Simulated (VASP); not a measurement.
# The band structure of Se by LDA, PBE and r²SCAN

Selenium (Se), trigonal, space group P3₁21 (No. 152), with a = 4.366 Å and c = 4.954 Å. The same cell and path were run with LDA, PBE and r²SCAN in VASP. Each set has its zero at its own valence-band top.

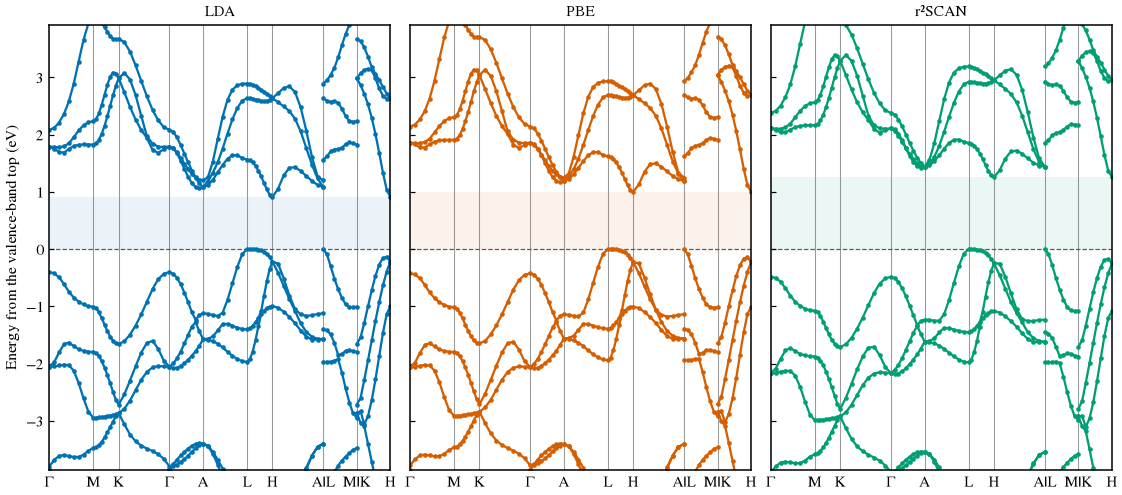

| functional | gap on the path (eV) | smallest vertical gap (eV) | valence top | conduction bottom |
| --- | --- | --- | --- | --- |
| LDA | 0.91 | 1.09 | L | H |
| PBE | 1.00 | 1.19 | L | H |
| r²SCAN | 1.26 | 1.46 | L | H |

r²SCAN gives the widest gap on this path, 1.26 eV, and LDA the narrowest, 0.91 eV: 0.35 eV apart. Both band edges stay at the same points. The run leaves out spin–orbit coupling, which splits some of these bands by up to a few tenths of an eV.

Unless a measurement is named, the values are calculated.

Measured cost of the runs behind these results (VASP, SCF and bands, Se, 3 atoms, k-mesh 6×6×4, cutoff 350 eV), all on 4 MPI ranks of AMD EPYC 9R45 (Zen 5), shared host:

| level | wall time |
| --- | --- |
| LDA | 6 s |
| PBE | 6.4 s |
| r2SCAN | 26 s |
